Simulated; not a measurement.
# Charge state 0 of Ag_Li in LiF (Fm-3m)

One charge state (0) of a substitutional impurity in LiF (Fm-3m), run in a cell of 54 host atoms with 1 Li taken out and 1 Ag put in.

Calculated with an electronic-structure code; plane-wave PAW DFT, PBEsol; relaxation and single points of a defect supercell.

**1. Starting point**

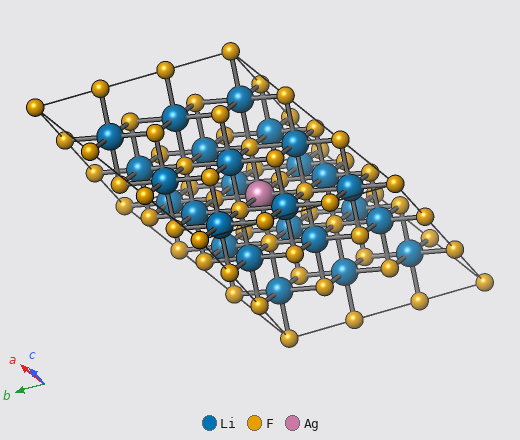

The cell as given, from a free direction (lithium blue, fluorine orange, silver pink). Bonds to atoms that aren't drawn are left out. Some periodic images of atoms are drawn too.

The cell holds 54 atoms: 26 Li, 27 F and 1 Ag. Cell: a = 8.499 Å, b = 8.499 Å, c = 8.499 Å, α = 60.0°, β = 60.0°, γ = 60.0°. It derives from LiF (space group Fm-3m). Nearest the centre at fractional (0.667, 0.667, 0.333): Ag51 at 0.00 Å, F28 at 2.00 Å, F34 at 2.00 Å, F32 at 2.00 Å, F44 at 2.00 Å, F46 at 2.00 Å, F50 at 2.00 Å, Li13 at 2.83 Å.

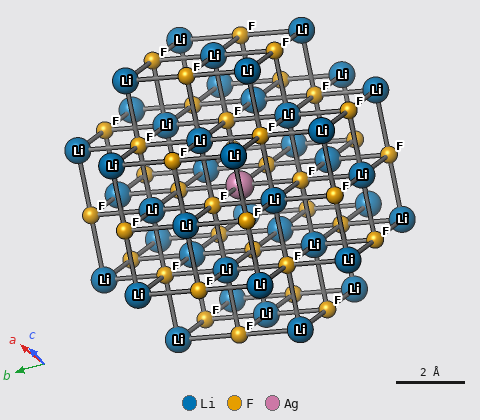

The atoms within 5 Å of the centre.

Screening for the image-charge correction: ε∞ = 2.09, ε0 = 9.46, from a response run on this crystal (DFPT, PBEsol) at that run's own cell.

The cell's shortest repeat is 8.5 Å.

**2. Relaxation, PBEsol**

Random displacements of about 0.05 Å break the site symmetry at the start, so that the relaxation can reach a distorted minimum if there is one. Forces are taken at one point at (¼, ¼, ¼).

q0.relax/input.yaml reads:

```yaml
crystal:
  lattice:
    - [0.0, 6.00988155, 6.00988155]
    - [6.00988155, 0.0, 6.00988155]
    - [6.00988155, 6.00988155, 0.0]
  atoms:
    - { symbol: Li, position: [0.0, 0.0, 0.0] }
    - { symbol: F, position: [0.16666667, 0.16666667, 0.16666667] }
    - { symbol: Li, position: [0.0, 0.0, 0.33333333] }
    - { symbol: F, position: [0.16666667, 0.16666667, 0.5] }
    - { symbol: Li, position: [0.0, 0.0, 0.66666667] }
    - { symbol: F, position: [0.16666667, 0.16666667, 0.83333333] }
    - { symbol: Li, position: [0.0, 0.33333333, 0.0] }
    - { symbol: F, position: [0.16666667, 0.5, 0.16666667] }
    - { symbol: Li, position: [0.0, 0.33333333, 0.33333333] }
    - { symbol: F, position: [0.16666667, 0.5, 0.5] }
    - { symbol: Li, position: [0.0, 0.33333333, 0.66666667] }
    - { symbol: F, position: [0.16666667, 0.5, 0.83333333] }
    - { symbol: Li, position: [0.0, 0.66666667, 0.0] }
    - { symbol: F, position: [0.16666667, 0.83333333, 0.16666667] }
    - { symbol: Li, position: [0.0, 0.66666667, 0.33333333] }
    - { symbol: F, position: [0.16666667, 0.83333333, 0.5] }
    - { symbol: Li, position: [0.0, 0.66666667, 0.66666667] }
    - { symbol: F, position: [0.16666667, 0.83333333, 0.83333333] }
    - { symbol: Li, position: [0.33333333, 0.0, 0.0] }
    - { symbol: F, position: [0.5, 0.16666667, 0.16666667] }
    - { symbol: Li, position: [0.33333333, 0.0, 0.33333333] }
    - { symbol: F, position: [0.5, 0.16666667, 0.5] }
    - { symbol: Li, position: [0.33333333, 0.0, 0.66666667] }
    - { symbol: F, position: [0.5, 0.16666667, 0.83333333] }
    - { symbol: Li, position: [0.33333333, 0.33333333, 0.0] }
    - { symbol: F, position: [0.5, 0.5, 0.16666667] }
    - { symbol: Li, position: [0.33333333, 0.33333333, 0.33333333] }
    - { symbol: F, position: [0.5, 0.5, 0.5] }
    - { symbol: Li, position: [0.33333333, 0.33333333, 0.66666667] }
    - { symbol: F, position: [0.5, 0.5, 0.83333333] }
    - { symbol: Li, position: [0.33333333, 0.66666667, 0.0] }
    - { symbol: F, position: [0.5, 0.83333333, 0.16666667] }
    - { symbol: Li, position: [0.33333333, 0.66666667, 0.33333333] }
    - { symbol: F, position: [0.5, 0.83333333, 0.5] }
    - { symbol: Li, position: [0.33333333, 0.66666667, 0.66666667] }
    - { symbol: F, position: [0.5, 0.83333333, 0.83333333] }
    - { symbol: Li, position: [0.66666667, 0.0, 0.0] }
    - { symbol: F, position: [0.83333333, 0.16666667, 0.16666667] }
    - { symbol: Li, position: [0.66666667, 0.0, 0.33333333] }
    - { symbol: F, position: [0.83333333, 0.16666667, 0.5] }
    - { symbol: Li, position: [0.66666667, 0.0, 0.66666667] }
    - { symbol: F, position: [0.83333333, 0.16666667, 0.83333333] }
    - { symbol: Li, position: [0.66666667, 0.33333333, 0.0] }
    - { symbol: F, position: [0.83333333, 0.5, 0.16666667] }
    - { symbol: Li, position: [0.66666667, 0.33333333, 0.33333333] }
    - { symbol: F, position: [0.83333333, 0.5, 0.5] }
    - { symbol: Li, position: [0.66666667, 0.33333333, 0.66666667] }
    - { symbol: F, position: [0.83333333, 0.5, 0.83333333] }
    - { symbol: Li, position: [0.66666667, 0.66666667, 0.0] }
    - { symbol: F, position: [0.83333333, 0.83333333, 0.16666667] }
    - { symbol: Ag, position: [0.66666667, 0.66666667, 0.33333333] }
    - { symbol: F, position: [0.83333333, 0.83333333, 0.5] }
    - { symbol: Li, position: [0.66666667, 0.66666667, 0.66666667] }
    - { symbol: F, position: [0.83333333, 0.83333333, 0.83333333] }
  host:
    repeats: [3, 3, 3]
    atoms:
      - { symbol: Li, position: [0.0, 0.0, 0.0] }
      - { symbol: F, position: [0.5, 0.5, 0.5] }
basis:
  ecutwfc: 420
  xc_grid: 2
hamiltonian:
  xc: pbesol
  pseudopotentials: { kind: paw, paw: { folder: soft_1 }, xc_functional: pbe }
kpoints:
  mp_grid: { grid: [1, 1, 1], shift: [0.25, 0.25, 0.25] }
scf:
  occupations: { method: fixed }
  max_iter: 100
output:
  forces: true
  charged_corrections:
    epsilon: 2.09
    static_epsilon: 9.46
    defect_position: [0.666667, 0.666667, 0.333333]
relax:
  f_tol: 0.02
  max_steps: 80
  random_displacement: { amplitude: 0.05, seed: 1378 }
checkpoint:
  write: "../q0.relax.run"
  compress: false
  write_wavefunctions: true
  write_every: 100000
```

On the command line:

```
> dft run input.yaml --threads 4 --pin off --max-ram 7536MiB --backend cpu --events-out ev --progress --plain --runs-dir out
```

Numbers of over 12 decimals in the logs are rounded to 6 here.

The program printed:

```text
[... repeated set-up lines and file paths are left out, and long positions are rounded to six places ...]
Engine: dft, aarch64-unknown-linux-gnu
Pseudopotentials: kind: paw
Pseudopotential: Li, paw, valence charge 3, recommended cutoff 420 eV (normal), soft_1/Li.paw
Pseudopotential: F, paw, valence charge 7, recommended cutoff 420 eV (normal), soft_1/F.paw
Pseudopotential: Ag, paw, valence charge 19, recommended cutoff 420 eV (normal), soft_1/Ag.paw
Functional definition: PBEsol
  exchange = pbesol_x
  correlation = pbesol_c
Crystal: 54 atoms, lattice volume = 434.138 Å³
Basis set: ecut = 420 eV, 8441 PW (Γ), exchange–correlation on 120×120×120 points (8 copies of the dense FFT grid, shifted against one another)
Bands: 197, of which v1, the nominal top of the filled ones, is band 143 counted from 1 (142 counted from 0)
Symmetry: 1 space group operations
k-points: 1
Non-local potential: Li, projectors of the file, l = 0: 3, l = 1: 2, l = 2: 1
Non-local potential: F, projectors of the file, l = 0: 2, l = 1: 2, l = 2: 1
Non-local potential: Ag, projectors of the file, l = 0: 3, l = 1: 2, l = 2: 2, l = 3: 1
PAW form: soft (Blöchl's): semilocal exchange-correlation on the pseudo side does not see the compensation charge
PAW frozen core: F, regenerated for the run's functional, and the local potential with it (the file was generated under x = pbe(κ = 0.804, μ = 0.219515), c = pbe(β = 0.066725))
PAW frozen core: Ag, regenerated for the run's functional, and the local potential with it (the file was generated under x = pbe(κ = 0.804, μ = 0.219515), c = pbe(β = 0.066725))
PAW one-centre angular grid: Li, 110 points (default); XC on 64 Gauss nodes
PAW one-centre angular grid: F, 110 points (default); XC on 64 Gauss nodes
PAW one-centre angular grid: Ag, 590 points (default); XC on 64 Gauss nodes
Initial density: superposition of atomic densities (chi_scale 0.1, normalization cell, long waves kept (reshape's long-wave potential 0.71 eV rms))
Initial wavefunctions: pseudopotential atomic-orbital guess
Functional: x = pbesol(κ = 0.804, μ = 0.123457), c = pbesol(β = 0.046)
SCF iter   1: F=—  HF=-34502.990753 eV  |F-HF|=—  |Δ(HF+E_count)|=         —  Δρ=1.13e-1  dr2=5.50e1  ethr=3.10e-3  ⟨swp⟩=5.0  Hψ=759  notcnv=0  defer=50
preconditioner: auto → Resta (q_TF=auto, 2.545 Å⁻¹)  ε∞=2.9  [insulator: Δε(μ)=5.264 eV  Ē_g=19.673 eV  n_scr=112 (ndim 8)  ℏωp=26.8 eV  f_vac=0.000  ε∞_Penn≈2.9]
SCF iter   2: F=—  HF=-34487.120925 eV  |F-HF|=—  |Δ(HF+E_count)|=    1.59e1  Δρ=3.83e-2  dr2=6.15e0  ethr=3.10e-3  ⟨swp⟩=3.0  Hψ=371  notcnv=0  defer=46
SCF iter   3: F=—  HF=-34486.536863 eV  |F-HF|=—  |Δ(HF+E_count)|=   5.84e-1  Δρ=1.63e-2  dr2=9.87e-1  ethr=2.15e-3  ⟨swp⟩=2.0  Hψ=294  notcnv=0  defer=51
SCF iter   4: F=—  HF=-34486.531823 eV  |F-HF|=—  |Δ(HF+E_count)|=   5.04e-3  Δρ=6.11e-3  dr2=1.37e-1  ethr=3.45e-4  ⟨swp⟩=2.0  Hψ=350  notcnv=0  defer=52
SCF iter   5: F=—  HF=-34486.524134 eV  |F-HF|=—  |Δ(HF+E_count)|=   7.69e-3  Δρ=1.50e-3  dr2=8.17e-3  ethr=4.80e-5  ⟨swp⟩=2.0  Hψ=293  notcnv=0  defer=52
SCF iter   6: F=—  HF=-34486.526760 eV  |F-HF|=—  |Δ(HF+E_count)|=   2.63e-3  Δρ=3.52e-4  dr2=4.39e-4  ethr=2.85e-6  ⟨swp⟩=2.0  Hψ=240  notcnv=0  defer=52
SCF iter   7: F=—  HF=-34486.526826 eV  |F-HF|=—  |Δ(HF+E_count)|=   6.51e-5  Δρ=3.06e-4  dr2=2.27e-4  ethr=1.53e-7  ⟨swp⟩=2.0  Hψ=294  notcnv=0  defer=52
SCF iter   8: F=-34486.526762 eV  HF=-34486.526765 eV  |F-HF|=2.70e-6  |Δ(HF+E_count)|=   6.06e-5  Δρ=4.22e-5  dr2=7.45e-6  ethr=3.50e-9  ⟨swp⟩=2.0  Hψ=607  notcnv=0
SCF 1 converged in 8 iterations: F = -34486.526762 eV  dr2 = 7.45e-6
  greatest PAW one-centre occupation: 1.001 electrons in one spin orbital (limit 2), on the Ag atom at site 50 (counted from 0), in its partial waves of l = 1
relax step   1: F+E_penalty+E_count = -34486.52676234 eV  Δ(F+E_penalty+E_count) = +0.000e0 eV  max|allowed force component| = 6.214e0 eV/Å  Δτ_max = 0.0000 Å  (8 SCF iters, dr2 threshold 1.00e-5 eV, accepted)
[... the SCF cycles and remarks between the steps are left out from here to the last step ...]
relax step   2: F+E_penalty+E_count = -34489.76013589 eV  Δ(F+E_penalty+E_count) = -3.233e0 eV  max|allowed force component| = 1.725e0 eV/Å  Δτ_max = 0.1880 Å  (6 SCF iters, dr2 threshold 1.00e-4 eV, accepted)
relax step   3: F+E_penalty+E_count = -34490.24937166 eV  Δ(F+E_penalty+E_count) = -4.892e-1 eV  max|allowed force component| = 1.241e-1 eV/Å  Δτ_max = 0.1056 Å  (6 SCF iters, dr2 threshold 1.00e-4 eV, accepted)
relax step   4: F+E_penalty+E_count = -34490.24077750 eV  Δ(F+E_penalty+E_count) = +8.594e-3 eV  max|allowed force component| = 1.236e-1 eV/Å  Δτ_max = 0.0437 Å  (7 SCF iters, dr2 threshold 9.63e-7 eV, rejected (line search))
relax step   5: F+E_penalty+E_count = -34490.26949458 eV  Δ(F+E_penalty+E_count) = -2.012e-2 eV  max|allowed force component| = 3.868e-2 eV/Å  Δτ_max = 0.0213 Å  (7 SCF iters, accepted)
relax step   6: F+E_penalty+E_count = -34490.26982359 eV  Δ(F+E_penalty+E_count) = -3.290e-4 eV  max|allowed force component| = 2.695e-2 eV/Å  Δτ_max = 0.0179 Å  (6 SCF iters, accepted)
SCF iter   1: F=—  HF=-34490.270910 eV  |F-HF|=—  |Δ(HF+E_count)|=         —  Δρ=1.58e-3  dr2=4.78e-3  ethr=1.55e-5  ⟨swp⟩=5.0  Hψ=361  notcnv=0  defer=52
SCF iter   2: F=—  HF=-34490.271102 eV  |F-HF|=—  |Δ(HF+E_count)|=   1.92e-4  Δρ=7.73e-4  dr2=1.04e-3  ethr=1.67e-6  ⟨swp⟩=2.0  Hψ=348  notcnv=0  defer=52
SCF iter   3: F=—  HF=-34490.271439 eV  |F-HF|=—  |Δ(HF+E_count)|=   3.37e-4  Δρ=1.31e-4  dr2=4.98e-5  ethr=3.64e-7  ⟨swp⟩=2.0  Hψ=295  notcnv=0  defer=48
SCF iter   4: F=—  HF=-34490.271761 eV  |F-HF|=—  |Δ(HF+E_count)|=   3.23e-4  Δρ=9.14e-5  dr2=1.93e-5  ethr=1.74e-8  ⟨swp⟩=2.0  Hψ=263  notcnv=0  defer=45
SCF iter   5: F=—  HF=-34490.271756 eV  |F-HF|=—  |Δ(HF+E_count)|=   4.89e-6  Δρ=1.47e-5  dr2=4.39e-7  ethr=6.76e-9  ⟨swp⟩=2.0  Hψ=258  notcnv=0  defer=45
SCF iter   6: F=-34490.271757 eV  HF=-34490.271757 eV  |F-HF|=2.44e-9  |Δ(HF+E_count)|=   5.69e-7  Δρ=2.56e-6  dr2=1.67e-8  ethr=3.50e-11  ⟨swp⟩=4.0  Hψ=489  notcnv=0
SCF 7 converged in 6 iterations: F = -34490.271757 eV  dr2 = 1.67e-8
relax step   7: F+E_penalty+E_count = -34490.27175704 eV  Δ(F+E_penalty+E_count) = -1.933e-3 eV  max|allowed force component| = 1.578e-2 eV/Å  Δτ_max = 0.0162 Å  (6 SCF iters, accepted)
NSCF: frozen V_eff on 1 k-points
the band table was solved once a step of the walk had ended and its energy, with any forces and stress, was formed, with the checks that follow a solve (937 applications of the Hamiltonian). They found nothing against the state; [...]
SCF converged after 6 iterations
Free energy (F): -34490.271757 eV
Harris-Foulkes:  -34490.271757 eV  (|F-HF|=2.44e-9)
Internal energy: -34490.271757 eV  (E = F + TS)
E sigma→0 (E₀):  -34490.271757 eV
Fermi energy:    4.661526 eV
--- Per-component energies (eV) ---
  E_band       = -3318.481264
  E_kinetic    = 6287.536507
  E_local      = -20374.991537  (includes V_loc(G=0)·N_el)
  E_nonlocal   = 1900.895773
  E_hartree    = 7478.820841
  E_xc         = -2467.549386
  E_vxc        = -3184.572863  (∫ρ·V_xc dr)
  E_paw        = -9835.752708  (= ΣΔE_a)
  E_vpaw       = -2905.024509  (= ΣTr[D̂ρ^β])
  E_aug_tail   = 0.026718  (compensation charges beyond the density's cutoff)
  E_ewald      = -17480.726658
  E_core_change = 1.468692  (= ΣΔE_core)
  E_smearing   = -0.000000  (= −TS)
  E_closure    = 0.000000  (closes the sum)
  Σ components = -34490.271757   (vs F -34490.271757, Δ=0.00e0)
--- Forces (eV/Å), atoms counted from 1 ---
  atom   1  Li    -0.00542318    -0.00723578    -0.00582097
  atom   2  F     -0.00059362     0.00200154    -0.00426164
  [... 25 atoms left out ...]
  atom  28  F     -0.00379039    -0.00710807    -0.00518987
  [... 3 atoms left out ...]
  atom  32  F     -0.00257667    -0.00360038    -0.00586476
  [... 1 atom left out ...]
  atom  34  F      0.00839406     0.00099800     0.00235929
  atom  35  Li    -0.00292794     0.00095939     0.00152575
  [... 8 atoms left out ...]
  atom  44  F     -0.00465613    -0.00711501    -0.00129015
  [... 1 atom left out ...]
  atom  46  F      0.00594476     0.00855337    -0.00024205
  atom  47  Li    -0.00134766     0.00103519    -0.00128069
  [... 2 atoms left out ...]
  atom  50  F     -0.00163608     0.00393048     0.00848750
  atom  51  Ag    -0.00074165    -0.00259673    -0.00149331
  [... 1 atom left out ...]
  atom  53  Li    -0.00720385    -0.00727613    -0.00083415
  [... 1 atom left out ...]
  max |Σ_I F_I| component: 4.55e-5 eV/Å
--- Band table (eV) ---
  k-point 0: bands = ["-84.2284", "-47.8340", "-47.8337", "-47.8336", [... 189 left out ...] "19.1503", "19.2621", "19.5278", "19.6159"]
--- Relaxed structure (7 steps of the walk, 6 accepted, 0 SCFs on fresh bases) ---
  F+E_penalty+E_count = -34490.27175704 eV   max|allowed force component| = 1.578e-2 eV/Å
  atoms:
    - { symbol: Li, position: [0.004346, 0.004809, -0.005211] }
    - { symbol: F, position: [0.166687, 0.167047, 0.165665] }
    [... 25 atoms left out ...]
    - { symbol: F, position: [0.479888, 0.480328, 0.518388] }
    [... 3 atoms left out ...]
    - { symbol: F, position: [0.479973, 0.853074, 0.145527] }
    [... 1 atom left out ...]
    - { symbol: F, position: [0.480364, 0.853819, 0.519076] }
    - { symbol: Li, position: [0.327582, 0.667152, 0.671195] }
    [... 8 atoms left out ...]
    - { symbol: F, position: [0.852685, 0.480190, 0.145612] }
    [... 1 atom left out ...]
    - { symbol: F, position: [0.853615, 0.480741, 0.518979] }
    - { symbol: Li, position: [0.666633, 0.328218, 0.671104] }
    [... 2 atoms left out ...]
    - { symbol: F, position: [0.853229, 0.854049, 0.146051] }
    - { symbol: Ag, position: [0.666821, 0.667017, 0.332375] }
    [... 1 atom left out ...]
    - { symbol: Li, position: [0.666723, 0.667118, 0.671242] }
    [... 1 atom left out ...]
```

It took 28 s on 4 threads of Arm Neoverse V1, shared host; peak memory 0.84 GiB.

Relaxation path:

```
step  energy less that of the first step (eV)  largest force component (eV/Å)
   1                                   0.0000                          6.2135
   2                                  -3.2334                          1.7246
   3                                  -3.7226                          0.1241
   4                                  -3.7140                          0.1236
   5                                  -3.7427                          0.0387
   6                                  -3.7431                          0.0270
   7                                  -3.7450                          0.0158
```

Relaxation step 4 was tried and not accepted.

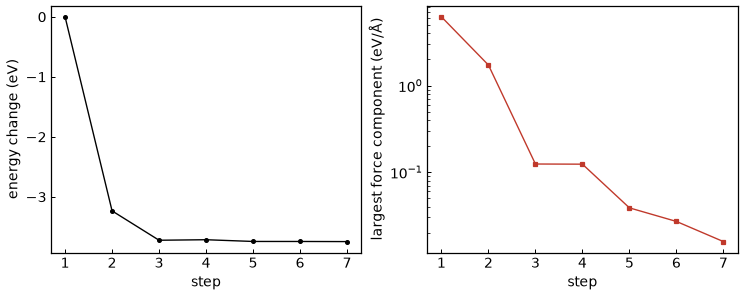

Energy and largest force along the relaxation.

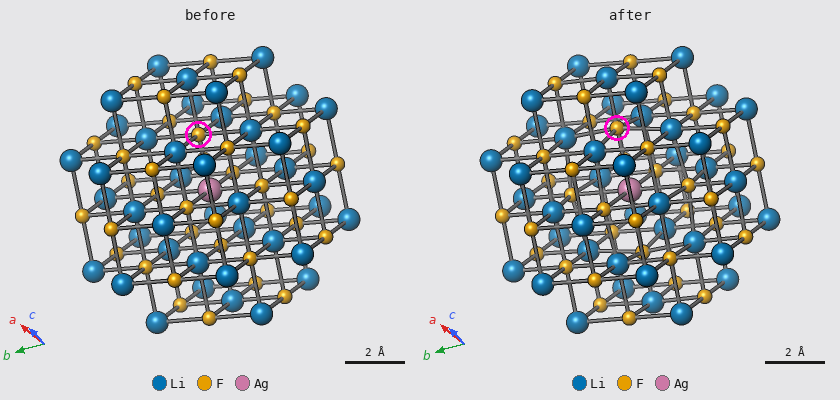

Before and after: the atoms that start within 5 Å of the centre. F46, which moves most, is ringed if it is among them.

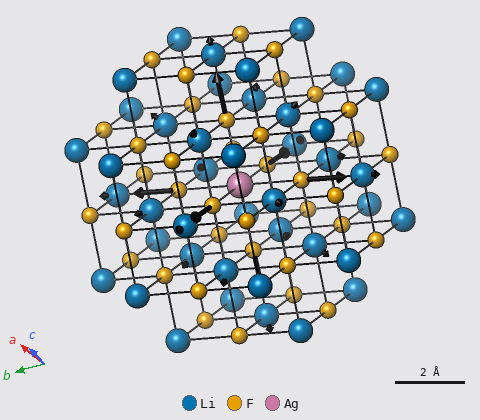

Displacements in the relaxation from the typed sites near the centre, exaggerated, the mean shift taken out; the longest in the cell stands for 0.24 Å.

The atoms that moved most (Å, from the sites as typed, ahead of the random displacement, the mean shift of all atoms taken out):

```
atom      dx      dy      dz  length
 F46   0.002   0.243   0.004   0.243
 F50   0.005   0.002   0.242   0.242
 F34   0.242   0.003   0.003   0.242
 F44  -0.242  -0.004  -0.005   0.242
 F28  -0.004  -0.004  -0.241   0.241
 F32  -0.004  -0.241  -0.004   0.241
Li11   0.001   0.054   0.001   0.054
 Li1   0.002   0.001   0.053   0.053
```

The largest force component ends at 0.0158 eV/Å, within the tolerance of 0.02 eV/Å. The energy fell by 3.74 eV, counted from the randomly displaced start.

Neighbours of Ag51 at the end:

```
atom  distance (Å)
 F46         2.244
 F50         2.244
 F34         2.245
 F44         2.245
 F28         2.245
 F32         2.246
Li13         2.879
Li47         2.879
Li53         2.880
 Li9         2.880
Li21         2.880
Li15         2.880
Li37         2.881
Li39         2.881
Li45         2.881
Li35         2.881
```

[end of part 1 of 2]

[Logs are printed without paths, hosts, clocks, repeated set-up lines and the standing remarks that a program may print on its own settings, such as how far it seeks lower states.]

[Hosts, paths, dates, database ids (printed as entryN), source tags and the programs' standing remarks are cut or masked in the printed files.]

[A defect's name tells the site on which it was built; relaxed atoms can leave that site.]

[For some hosts the program warned that the k-mesh of the response run may be too coarse for force constants and the static dielectric constant; such warnings are not shown here.]
